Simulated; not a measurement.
# Surface and inner atoms of Na: density of states

A free-standing slab of Na with (111) faces, 12 atomic layers thick. A PBEsol calculation by the program (a plane-wave cutoff of 420 eV and 6 × 6 × 1 k-points). Curves are smoothed (Gaussian, σ = 0.15 eV).

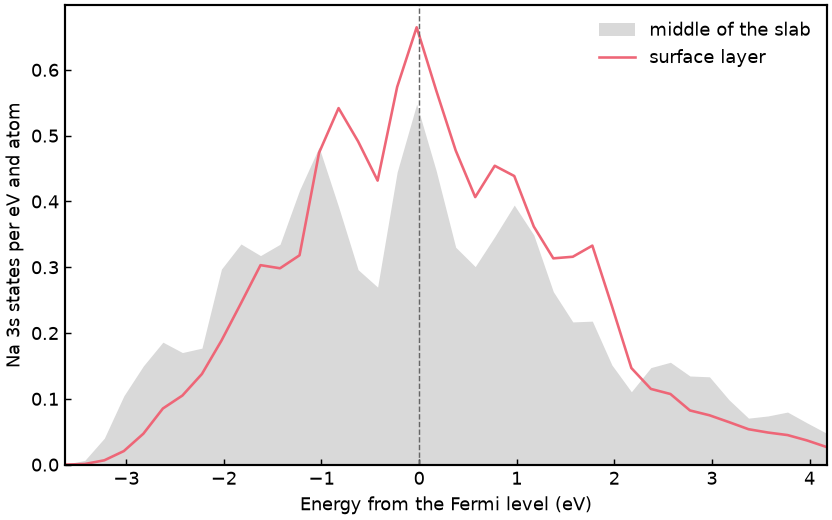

In the range drawn the filled Na 3s states of a surface atom lie at −1.00 eV on average, those of an atom in the middle of the slab at −1.28 eV. At the Fermi level the surface atom has 0.65 Na 3s states per eV, the inner one 0.54.

So thin a slab has no true bulk in its middle.

Cost of the run (SCF, states at listed k-points, fields at the nuclei and DOS, PBEsol, Na, 12 atoms, k-mesh 6×6×1, cutoff 420 eV): 43 s of wall time on 4 threads of Arm Neoverse V1, shared host.
